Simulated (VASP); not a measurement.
# Electron bands of Cs₂InAgCl₆

Cs₂InAgCl₆ in the cubic space group Fm3̄m, with a = 10.469 Å. The plot shows bands computed with PBEsol in VASP (3 × 3 × 3 k-points). Dots are the computed points. Zero is the top of the valence band.

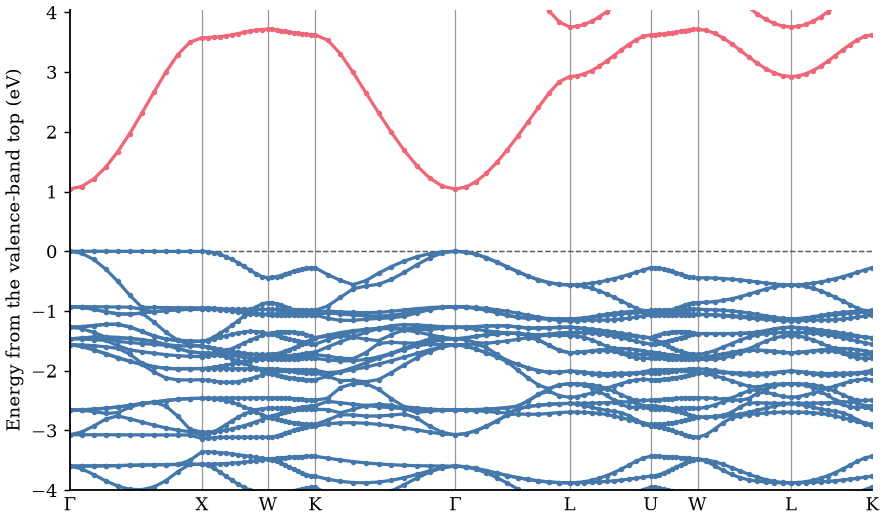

Both band edges lie at Γ on this path. The smallest gap on the path, 1.04 eV, is a vertical one to within 0.01 eV. The uppermost set of filled bands, 19 in number, spans 3.1 eV on these lines. PBEsol as a rule gives too small a gap, so the measured one is probably larger. No spin–orbit coupling is included, which for In changes the bands noticeably.

| point | highest filled (eV) | lowest empty (eV) | difference (eV) |
| --- | --- | --- | --- |
| Γ | 0.00 | 1.04 | 1.04 |
| X | 0.00 | 3.57 | 3.58 |
| W | −0.44 | 3.72 | 4.16 |
| K | −0.27 | 3.62 | 3.90 |
| L | −0.56 | 2.92 | 3.49 |
| U | −0.27 | 3.62 | 3.90 |

The run (VASP, SCF and bands, PBEsol, Cs2InAgCl6, 10 atoms, k-mesh 3×3×3, cutoff 400 eV) took 69 s on 8 MPI ranks of AMD EPYC 9R45 (Zen 5), shared host.
